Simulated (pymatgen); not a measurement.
# InCo₃N: X-ray and neutron lines compared

InCo₃N in the cubic space group Pm3̄m; a = 3.827 Å (computed by DFT). The two patterns below are simulations from the same structure, for Co Kα radiation (1.7903 Å) and neutrons of 1.594 Å (without magnetic scattering). The axis Q = 4π sin θ/λ doesn’t depend on the wavelength, so lines of the same planes stand at the same place.

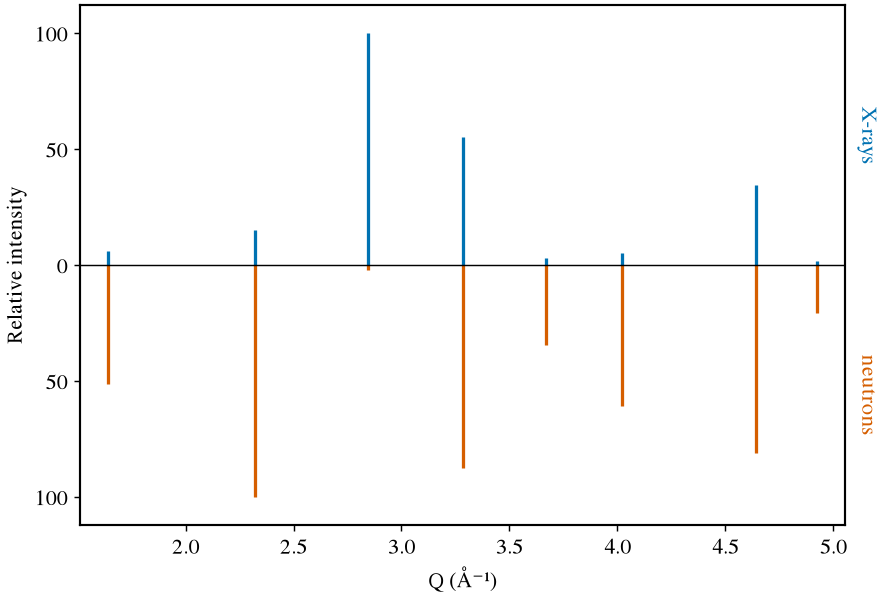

In the range that both cover, (111) (d = 2.210 Å) is the strongest line with X-rays and (110) (d = 2.706 Å) with neutrons. (110) goes from 15 % with X-rays to 100 % with neutrons. (111) goes from 100 % with X-rays to 2 % with neutrons. X-rays scatter from electrons, so In with 49 of them outweighs N with 7, and the atoms' scattering falls off towards high Q. Neutrons scatter from nuclei, without such a fall-off, and with scattering lengths that have nothing to do with the number of electrons: 4.1 fm for In, 2.5 fm for Co and 9.4 fm for N. The X-ray pattern was computed with the atoms at rest, the neutron pattern with B factors of 0.9 to 1.7 Å². Both patterns are scaled to their strongest line in the range shown; lines under about 1 % are missing. The structure is taken as given: this run doesn't tell whether it is the form that the compound takes at room conditions.

Wall times of the underlying runs (pymatgen, InCo3N), all on 1 thread of AMD EPYC 9R14 (Zen 4), shared host:

| run | wall time |
| --- | --- |
| X-ray powder pattern | 1.9 s |
| neutron powder pattern | 2.2 s |
